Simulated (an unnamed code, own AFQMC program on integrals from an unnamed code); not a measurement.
# WSi (singlet): quantum Monte Carlo beside coupled cluster, def2-SVP, part 2 of 3

unnamed code, Gaussian basis, and an in-house AFQMC program on its integrals; all values are calculated; def2-SVP, frozen cores.

**15. PBE0 (unrestricted)**

File in.yaml:

```yaml
crystal:
  periodic: [false, false, false]
  atoms:
    - {symbol: W, position_ang: [0.000000, 0.000000, 0.000000]}
    - {symbol: Si, position_ang: [0.000000, 0.000000, 2.160414]}
basis:
  gaussian: {orbitals: def2-TZVP}
magnetization: {spin_polarized: true, initial_magnetization: 0}
hamiltonian: {xc: {name: PBE0}}
output: {orbitals: {seedname: orbitals}}
```

The run is started by

```console
$ dft run in.yaml --threads 1 --pin off --events-out ev --progress --plain --max-ram 8192MiB --backend cpu
```

Standard output, shortened:

```text
Functional definition: PBE0
  name "PBE0"
  cite "Adamo & Barone, J. Chem. Phys. 110, 6158 (1999) doi:10.1063/1.478522"
  cite "Perdew, Burke & Ernzerhof, Phys. Rev. Lett. 77, 3865 (1996) doi:10.1103/PhysRevLett.77.3865"
  parent pbe
[...]
668 factors; their error is unknown
[...]
mean field -9694.31287374 eV, -356.2594270686 hartree, gradient 6.9e-6 eV, S^2 1.008651; 10 other end points of the search recorded, 0 dependent functions left out
reference -9694.31289483 eV, -356.2594278439 hartree; 14, 14 occupied and 63, 63 virtual orbitals, 668 factors
Total energy: -9694.31289483 eV, -356.2594278439 hartree
```

Wall time 20 s (1 thread of AMD EPYC 7R13 (Zen 3), shared host).

From the report: ⟨S²⟩ of the determinant 1.009 (pure singlet: 0.00). The determinant is far from a pure spin state, so its energy mixes those of several spin states (harmless only where they are near-degenerate, as at dissociation).

**16. B3LYP (unrestricted)**

Edit in.yaml of step 15 so:

```diff
@@ -8,3 +8,2 @@
 magnetization: {spin_polarized: true, initial_magnetization: 0}
-hamiltonian: {xc: {name: PBE0}}
-output: {orbitals: {seedname: orbitals}}
+hamiltonian: {xc: {name: B3LYP}}
```

The command is unchanged.

Standard output, shortened:

```text
Functional definition: B3LYP
  name "B3LYP"
  cite "Stephens, Devlin, Chabalowski & Frisch, J. Phys. Chem. 98, 11623 (1994) doi:10.1021/j100096a001"
  cite "Becke, Phys. Rev. A 38, 3098 (1988) doi:10.1103/PhysRevA.38.3098"
  cite "Lee, Yang & Parr, Phys. Rev. B 37, 785 (1988) doi:10.1103/PhysRevB.37.785"
  cite "Vosko, Wilk & Nusair, Can. J. Phys. 58, 1200 (1980) doi:10.1139/p80-159"
[...]
654 factors; their error is unknown
[...]
mean field -9699.21335869 eV, -356.4395165691 hartree, gradient 1.6e-6 eV, S^2 0.965418; 11 other end points of the search recorded, 0 dependent functions left out
reference -9699.21353243 eV, -356.4395229536 hartree; 14, 14 occupied and 63, 63 virtual orbitals, 654 factors
Total energy: -9699.21353243 eV, -356.4395229536 hartree
```

It took 19 s on 1 thread of AMD EPYC 7R13 (Zen 3), shared host.

From the report: ⟨S²⟩ of the determinant 0.965 (pure singlet: 0.00). The determinant is far from a pure spin state, so its energy mixes those of several spin states (harmless only where they are near-degenerate, as at dissociation).

**17. wB97M-V (unrestricted)**

Edit in.yaml of step 16 so:

```diff
@@ -8,2 +8,3 @@
 magnetization: {spin_polarized: true, initial_magnetization: 0}
-hamiltonian: {xc: {name: B3LYP}}
+hamiltonian: {xc: {name: wB97M-V}}
+output: {orbitals: {seedname: orbitals}}
```

The command is unchanged.

Standard output, shortened:

```text
Functional definition: wB97M-V
  name "wB97M-V"
  cite "Mardirossian & Head-Gordon, J. Chem. Phys. 144, 214110 (2016) doi:10.1063/1.4952647"
  cite "Becke, J. Chem. Phys. 107, 8554 (1997) doi:10.1063/1.475007"
  cite "Vydrov & Van Voorhis, J. Chem. Phys. 133, 244103 (2010) doi:10.1063/1.3521275"
  # Of w^i u^j: cxij and so on, Table III.
[...]
  gx(w, u) = 1 - cx + cx01*u + cx10*w
[...]
      + integral(e_c_pw_mod_opposite_spin*gos(b97_w_opposite, b97_u_opposite)) + vv10(b, c)
620 factors; their error is unknown
127 factors; integrals over basis functions are off by at most 1.0e-4 eV
[...]
mean field -9694.68254948 eV, -356.2730124016 hartree, gradient 7.9e-6 eV, S^2 0.919923; 8 other end points of the search recorded, 0 dependent functions left out
reference -9694.68258253 eV, -356.2730136161 hartree; 14, 14 occupied and 63, 63 virtual orbitals, 620 factors
Total energy: -9694.68258253 eV, -356.2730136161 hartree
```

Wall time 56 s (1 thread of AMD EPYC 7R13 (Zen 3), shared host).

From the report: ⟨S²⟩ of the determinant 0.920 (pure singlet: 0.00). The determinant is far from a pure spin state, so its energy mixes those of several spin states (harmless only where they are near-degenerate, as at dissociation).

**18. B2PLYP (unrestricted)**

Edit in.yaml of step 17 so:

```diff
@@ -8,3 +8,3 @@
 magnetization: {spin_polarized: true, initial_magnetization: 0}
-hamiltonian: {xc: {name: wB97M-V}}
-output: {orbitals: {seedname: orbitals}}
+hamiltonian: {xc: {name: B2PLYP}}
+correlation: {electrons: outside_noble_gas}
```

Same command.

Standard output, shortened:

```text
Functional definition: B2PLYP
  name "B2PLYP"
  cite "Grimme, J. Chem. Phys. 124, 034108 (2006) doi:10.1063/1.2148954"
  cite "Becke, Phys. Rev. A 38, 3098 (1988) doi:10.1103/PhysRevA.38.3098"
  cite "Lee, Yang & Parr, Phys. Rev. B 37, 785 (1988) doi:10.1103/PhysRevB.37.785"
[...]
590 factors; integrals over basis functions are off by at most 1.0e-3 eV
[...]
mean field -9686.65025660 eV, -355.9778310826 hartree, gradient 1.4e-6 eV, S^2 1.076482; 11 other end points of the search recorded, 0 dependent functions left out
9 core orbitals not correlated: weight in the atoms' cores, before any rotation towards them, 0.999 or more for the frozen orbitals, at most 0.001 for the correlated occupied ones
reference -9686.65036553 eV, -355.9778350856 hartree; 5, 5 occupied and 63, 63 virtual orbitals, 590 factors
second order -10.30515993 eV of doubles, -0.00000000 eV of singles
Total energy: -9689.43275871 eV, -356.0800861491 hartree
```

Wall time 36 s (1 thread of AMD EPYC 7R13 (Zen 3), shared host).

From the report: ⟨S²⟩ of the determinant 1.076 (pure singlet: 0.00). The determinant is far from a pure spin state, so its energy mixes those of several spin states (harmless only where they are near-degenerate, as at dissociation).

**19. Phaseless AFQMC, CISD trial on RHF**

It reads the integrals that the CCSD(T) run on this determinant wrote.

The run is started by

```console
$ afqmc ham --method phaseless --trial cisd --walkers 4000 --populations 20 --least-time 60 --time-step 0.005 --steps-per-block 50 --equilibration-blocks 40 --max-blocks 4000 --target-error 0.00019 --factor-cut 1e-05 --seed 2389 --release-times 0.24,0.6,1.2,2,3,4.2 --release-step 0.04 --release-every 3 --taylor-order 6
```

Standard output:

```text
orbitals 41  electrons 5 5  factors 331 of 483
reference energy -354.98226129 Eh
CCSD correlation -0.27337765 Eh in 17 cycles, weight of the determinant in the CISD state 0.7288
energy of the start -355.255632 Eh
 block  time / (1/Eh)  mean weight  energy / Eh
     1     0.250  0.9999  -355.249891
     2     0.500  1.0000  -355.251565
     3     0.750  1.0000  -355.254494
     4     1.000  1.0000  -355.257936
     5     1.250  1.0001  -355.261145
     6     1.500  1.0001  -355.263340
     7     1.750  1.0000  -355.265512
     8     2.000  1.0002  -355.267678
     9     2.250  0.9998  -355.268547
    10     2.500  1.0001  -355.270263
    14     3.500  1.0000  -355.273365
    27     6.750  1.0000  -355.281882
    40    10.000  1.0001  -355.282300
    53    13.250  1.0000  -355.280459
    66    16.500  1.0001  -355.275652
    79    19.750  1.0002  -355.282947
    92    23.000  1.0003  -355.278304
   105    26.250  0.9999  -355.278170
   118    29.500  0.9998  -355.277769
   131    32.750  0.9998  -355.278345
   144    36.000  0.9996  -355.279055
   157    39.250  0.9998  -355.279500
   170    42.500  1.0002  -355.275989
   183    45.750  0.9999  -355.278700
   196    49.000  1.0005  -355.276545
   209    52.250  1.0001  -355.277859
   222    55.500  1.0000  -355.279281
   235    58.750  1.0003  -355.278390
   248    62.000  0.9999  -355.280287
   261    65.250  0.9998  -355.280174
   274    68.500  0.9999  -355.281364
   287    71.750  0.9999  -355.281115
   300    75.000  1.0004  -355.279872
   313    78.250  1.0004  -355.279967
   326    81.500  0.9997  -355.277620
   339    84.750  1.0001  -355.276434
   352    88.000  1.0000  -355.279599
   365    91.250  1.0004  -355.279765
   378    94.500  1.0000  -355.281170
   391    97.750  1.0000  -355.276289
   404   101.000  0.9999  -355.276406
   417   104.250  1.0000  -355.276796
   430   107.500  0.9996  -355.278581
   443   110.750  1.0000  -355.277062
   456   114.000  1.0003  -355.277462
   469   117.250  1.0003  -355.280188
   482   120.500  0.9998  -355.275985
   495   123.750  1.0002  -355.276765
   508   127.000  1.0002  -355.275195
   521   130.250  0.9989  -355.278564
   534   133.500  1.0000  -355.277175
error from the spread of 20 populations
released: time / (1/Eh)  energy / Eh  error  mean overlap
  0.24  -355.280065  0.000225  1.0000
  0.60  -355.281946  0.000180  1.0003
  1.20  -355.283622  0.000192  1.0022
  2.00  -355.284465  0.000493  1.0069
  3.00  -355.286125  0.000519  1.0143
  4.20  -355.286647  0.000692  1.0252
energy -355.278451 +/- 0.000138 Eh
```

Hardware: 1 × NVIDIA H100 80GB HBM3 with 2 threads of AMD EPYC 7R13 (Zen 3), shared host.

Energy -9667.6192 ± 0.0038 eV. Caveats: constraint bias not in the error.

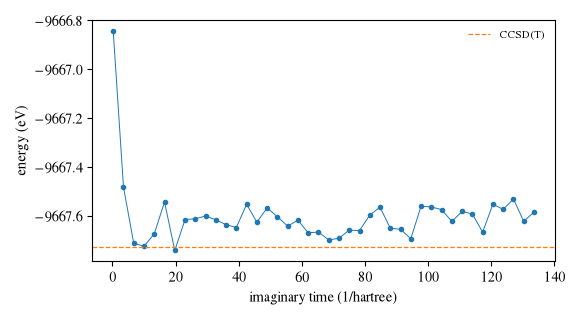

Block energies along the walk.

**20. Phaseless AFQMC, single-determinant trial on RHF**

It reads the integrals that the CCSD(T) run on this determinant wrote.

The run is started by

```console
$ afqmc ham --method phaseless --trial hf --walkers 4000 --populations 20 --least-time 40 --time-step 0.005 --steps-per-block 20 --equilibration-blocks 160 --max-blocks 4000 --target-error 0.0009500000000000001 --factor-cut 1e-05 --seed 4715 --taylor-order 6
```

Standard output:

```text
orbitals 41  electrons 5 5  factors 331 of 483
reference energy -354.98226129 Eh
CCSD correlation -0.27337765 Eh in 17 cycles, weight of the determinant in the CISD state 0.7288
energy of the start -354.982261 Eh
 block  time / (1/Eh)  mean weight  energy / Eh
     1     0.100  1.0010  -355.021814
     2     0.200  1.0013  -355.054128
     3     0.300  1.0011  -355.079878
     4     0.400  1.0012  -355.103669
     5     0.500  1.0009  -355.123328
     6     0.600  1.0011  -355.138119
     7     0.700  1.0012  -355.151650
     8     0.800  1.0006  -355.160741
     9     0.900  1.0008  -355.172491
    10     1.000  1.0004  -355.180220
    19     1.900  1.0002  -355.226152
    28     2.800  1.0003  -355.248347
    37     3.700  1.0000  -355.256128
    46     4.600  1.0000  -355.270354
    55     5.500  0.9999  -355.281421
    64     6.400  0.9998  -355.264302
    73     7.300  1.0000  -355.269670
    82     8.200  1.0000  -355.290480
    91     9.100  0.9998  -355.266154
   100    10.000  1.0003  -355.272464
   109    10.900  1.0001  -355.270533
   118    11.800  1.0000  -355.263177
   127    12.700  0.9998  -355.274100
   136    13.600  1.0002  -355.274717
   145    14.500  0.9998  -355.258551
   154    15.400  1.0001  -355.265365
   163    16.300  0.9999  -355.267859
   172    17.200  1.0001  -355.275167
   181    18.100  0.9996  -355.275086
   190    19.000  0.9997  -355.268404
   199    19.900  1.0000  -355.263136
   208    20.800  0.9999  -355.274851
   217    21.700  0.9998  -355.274641
   226    22.600  1.0000  -355.274802
   235    23.500  1.0000  -355.270277
   244    24.400  1.0000  -355.257297
   253    25.300  0.9996  -355.267095
   262    26.200  1.0003  -355.255927
   271    27.100  0.9999  -355.269173
   280    28.000  1.0000  -355.278929
   289    28.900  1.0001  -355.271765
   298    29.800  1.0001  -355.274502
   307    30.700  0.9999  -355.269893
   316    31.600  0.9999  -355.270376
   325    32.500  1.0002  -355.276629
   334    33.400  0.9999  -355.267017
   343    34.300  0.9997  -355.266389
   352    35.200  1.0000  -355.273325
   361    36.100  1.0003  -355.266062
   370    37.000  1.0002  -355.273269
   379    37.900  1.0000  -355.264775
   388    38.800  0.9997  -355.270775
error from the spread of 20 populations
energy -355.269829 +/- 0.000940 Eh
```

Energy -9667.3845 ± 0.0256 eV. Caveats: constraint bias not in the error.

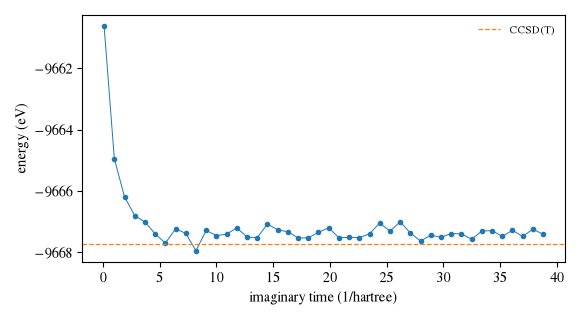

Block energies along the walk.

**21. Free-projection AFQMC, CISD trial on RHF**

It reads the integrals that the CCSD(T) run on this determinant wrote.

The run is started by

```console
$ afqmc ham --method free --trial cisd --walkers 4000 --time-step 0.03 --max-blocks 4000 --target-error 0.00038 --factor-cut 1e-05 --seed 1287 --times 0,0.21,0.42,0.81,1.2,1.8,2.4,3 --taylor-order 8
```

Standard output:

```text
orbitals 41  electrons 5 5  factors 331 of 483
reference energy -354.98226129 Eh
CCSD correlation -0.27337765 Eh in 17 cycles, weight of the determinant in the CISD state 0.7288
repeat  energy at the last time / Eh  error
    10  -355.283101  0.000639
    20  -355.282981  0.000419
    30  -355.282964  0.000323
time / (1/Eh)  energy / Eh  error  mean overlap
  0.00  -355.255391  0.000211  1.3719
  0.21  -355.263648  0.000200  1.3727
  0.42  -355.269014  0.000195  1.3730
  0.81  -355.274476  0.000122  1.3803
  1.20  -355.277388  0.000198  1.3931
  1.80  -355.279907  0.000219  1.4169
  2.40  -355.281706  0.000278  1.4398
  3.00  -355.282945  0.000313  1.4660
energy -355.282945 +/- 0.000313 Eh
```

Energy -9667.7415 ± 0.0085 eV. The run doesn't count as converged. Caveats: remainder of the start not in the error; start not forgotten.

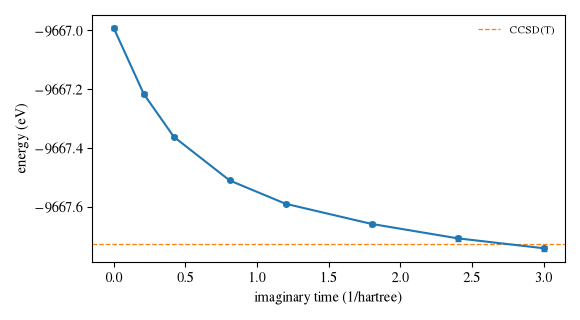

Energy against projection time, with error bars.

**22. Free-projection AFQMC, single-determinant trial on RHF (settings varied)**

It reads the integrals that the CCSD(T) run on this determinant wrote.

The run is started by

```console
$ afqmc ham --method free --trial hf --walkers 20 --time-step 0.08 --max-blocks 60 --target-error 0.00076 --factor-cut 1e-05 --seed 6878 --times 0.0,0.48,0.96,2.0,3.04,4.0 --taylor-order 10
```

Standard output:

```text
orbitals 41  electrons 5 5  factors 331 of 483
reference energy -354.98226129 Eh
CCSD correlation -0.27337765 Eh in 17 cycles, weight of the determinant in the CISD state 0.7288
repeat  energy at the last time / Eh  error
    10  -355.279061  0.037031
    20  -355.284397  0.023990
    30  -355.282769  0.017907
    40  -355.281302  0.016610
    50  -355.288323  0.014916
    60  -355.294370  0.013593
time / (1/Eh)  energy / Eh  error  mean overlap
  0.00  -355.251824  0.008377  1.0000
  0.48  -355.260856  0.007428  0.9938
  0.96  -355.270653  0.007327  0.9589
  2.00  -355.268484  0.009783  0.9662
  3.04  -355.260836  0.013401  1.0352
  4.00  -355.294370  0.013593  1.0100
energy -355.294370 +/- 0.013593 Eh
```

Energy -9668.0523 ± 0.3699 eV. The run doesn't count as converged. Caveats: remainder of the start not in the error; error above the target.

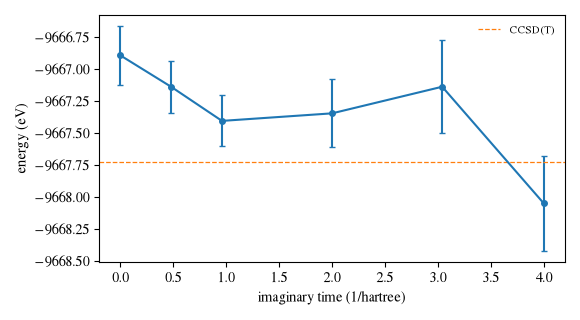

Energy against projection time, with error bars.

**23. Phaseless AFQMC, CISD trial on RHF (settings varied)**

It reads the integrals that the CCSD(T) run on this determinant wrote.

The run is started by

```console
$ afqmc ham --method phaseless --trial cisd --walkers 40 --populations 1 --least-time 40 --time-step 0.01 --steps-per-block 50 --equilibration-blocks 12 --max-blocks 120 --target-error 0.00076 --factor-cut 1e-05 --seed 1829 --taylor-order 8
```

Standard output:

```text
orbitals 41  electrons 5 5  factors 331 of 483
reference energy -354.98226129 Eh
CCSD correlation -0.27337765 Eh in 17 cycles, weight of the determinant in the CISD state 0.7288
energy of the start -355.255632 Eh
 block  time / (1/Eh)  mean weight  energy / Eh
     1     0.500  1.0006  -355.249942
     2     1.000  1.0022  -355.254732
     3     1.500  0.9980  -355.255077
     4     2.000  1.0001  -355.262765
     5     2.500  1.0008  -355.270384
     6     3.000  0.9991  -355.268530
     7     3.500  1.0004  -355.267287
     8     4.000  0.9972  -355.256812
     9     4.500  0.9991  -355.262309
    10     5.000  1.0027  -355.265899
    13     6.500  1.0003  -355.276137
    16     8.000  1.0009  -355.268792
    19     9.500  1.0025  -355.273808
    22    11.000  1.0002  -355.274876
    25    12.500  0.9967  -355.308421
    28    14.000  0.9936  -355.277014
    31    15.500  1.0035  -355.294356
    34    17.000  1.0072  -355.271958
    37    18.500  1.0044  -355.255848
    40    20.000  1.0073  -355.272302
    43    21.500  1.0043  -355.297471
    46    23.000  0.9969  -355.277594
    49    24.500  0.9957  -355.267794
    52    26.000  1.0017  -355.275954
    55    27.500  1.0018  -355.289609
    58    29.000  1.0048  -355.281574
    61    30.500  1.0069  -355.288436
    64    32.000  0.9987  -355.309469
    67    33.500  1.0011  -355.262702
    70    35.000  0.9984  -355.284833
    73    36.500  0.9973  -355.256901
    76    38.000  1.0009  -355.271811
    79    39.500  0.9997  -355.286857
    82    41.000  0.9976  -355.263459
    85    42.500  1.0021  -355.257997
    88    44.000  0.9991  -355.256369
    91    45.500  0.9994  -355.288496
    94    47.000  1.0014  -355.293706
    97    48.500  0.9997  -355.259245
   100    50.000  0.9971  -355.300573
   103    51.500  0.9917  -355.264622
   106    53.000  1.0037  -355.275909
   109    54.500  0.9999  -355.280007
   112    56.000  0.9973  -355.252126
   115    57.500  0.9975  -355.285056
   118    59.000  0.9979  -355.302197
   121    60.500  1.0072  -355.242016
   124    62.000  0.9985  -355.262423
   127    63.500  0.9953  -355.292555
   130    65.000  0.9981  -355.253442
blocks merged  error / Eh  count
     1  0.001574  120
     2  0.001630  60
     4  0.001924  30
     8  0.001775  15
energy -355.275349 +/- 0.001924 Eh
```

Energy -9667.5347 ± 0.0524 eV. Caveats: constraint bias not in the error; error above the target.

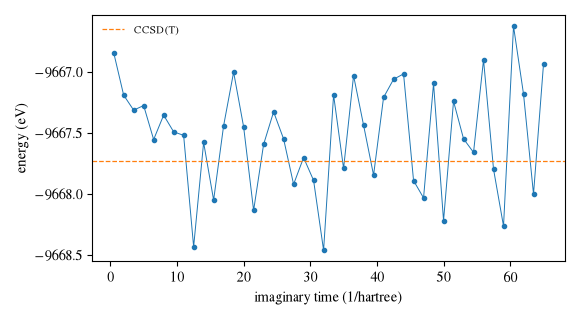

Block energies along the walk.

**24. UHF**

File in.yaml:

```yaml
crystal:
  periodic: [false, false, false]
  atoms:
    - {symbol: W, position_ang: [0.000000, 0.000000, 0.000000]}
    - {symbol: Si, position_ang: [0.000000, 0.000000, 2.160414]}
basis:
  gaussian: {orbitals: def2-SVP}
magnetization: {spin_polarized: true, initial_magnetization: 0}
hamiltonian: {xc: hf}
output: {orbitals: {seedname: orbitals}}
```

The run is started by

```console
$ dft run in.yaml --threads 1 --pin off --events-out ev --progress --plain --max-ram 24576MiB --backend cuda --devices 0, --max-vram 18GiB
```

Standard output, shortened:

```text
Functional definition: HF
  name "HF"
  cite "Fock, Z. Phys. 61, 126 (1930) doi:10.1007/BF01340294"
  parent pbe
[...]
483 factors; integrals over basis functions are off by at most 7.1e-4 eV
[...]
mean field -9661.32996708 eV, -355.0473276055 hartree, gradient 9.6e-6 eV, S^2 3.137876; 19 other end points of the search recorded, 0 dependent functions left out
reference -9661.32996708 eV, -355.0473276055 hartree; 14, 14 occupied and 36, 36 virtual orbitals, 483 factors
Total energy: -9661.32996708 eV, -355.0473276055 hartree
```

It took 7.5 s on 1 × NVIDIA H100 80GB HBM3 with 1 thread of AMD EPYC 7R13 (Zen 3), shared host.

From the report: ⟨S²⟩ of the determinant 3.138 (pure singlet: 0.00). The determinant is far from a pure spin state, so its energy mixes those of several spin states (harmless only where they are near-degenerate, as at dissociation).

**25. CCSD(T) on UHF**

Edit in.yaml of step 24 so:

```diff
@@ -8,3 +8,2 @@
 magnetization: {spin_polarized: true, initial_magnetization: 0}
-hamiltonian: {xc: hf}
-output: {orbitals: {seedname: orbitals}}
+correlation: {method: ccsd_t, electrons: outside_noble_gas, hamiltonian_folder: ham}
```

Same command.

Standard output, shortened:

```text
Functional definition: HF
  name "HF"
  cite "Fock, Z. Phys. 61, 126 (1930) doi:10.1007/BF01340294"
  parent pbe
[...]
483 factors; integrals over basis functions are off by at most 7.1e-4 eV
[...]
mean field -9661.32996708 eV, -355.0473276055 hartree, gradient 9.6e-6 eV, S^2 3.137876; 51 other end points of the search recorded, 0 dependent functions left out
determinant -9661.32996708 eV, -355.0473276055 hartree, with singles and doubles -9666.88030894 eV, -355.2512989069 hartree
[...]
reference -9661.17286524 eV, -355.0415542194 hartree; 5, 5 occupied and 36, 36 virtual orbitals, 483 factors
second order -4.84386116 eV of doubles, -0.00000000 eV of singles
cycle   1  -6.29029391 eV  change   -2.1e-7 eV  update   5.1e-6
[...]
cycle   3  -6.29029893 eV  change   -1.5e-6 eV  update   3.0e-6
perturbative correction -0.46466280 eV, -0.0170760430 hartree
WARN: the results are in doubt because among natural orbitals the method converges to other amplitudes
Total energy: -9667.92782697 eV, -355.2897944844 hartree
In doubt: among natural orbitals the method converges to other amplitudes
```

Wall time 20 s (1 × NVIDIA H100 80GB HBM3 with 1 thread of AMD EPYC 7R13 (Zen 3), shared host).

From the report: ⟨S²⟩ of the determinant 2.355 (pure singlet: 0.00); correlation -6.7550 eV; T1 0.136; largest double amplitude 0.09. The determinant is far from a pure spin state, so its energy mixes those of several spin states (harmless only where they are near-degenerate, as at dissociation). Mind the lines of doubt at the end of the log.

This run also writes the integrals to the folder ham.

(Part 2 of 3 ends here.)
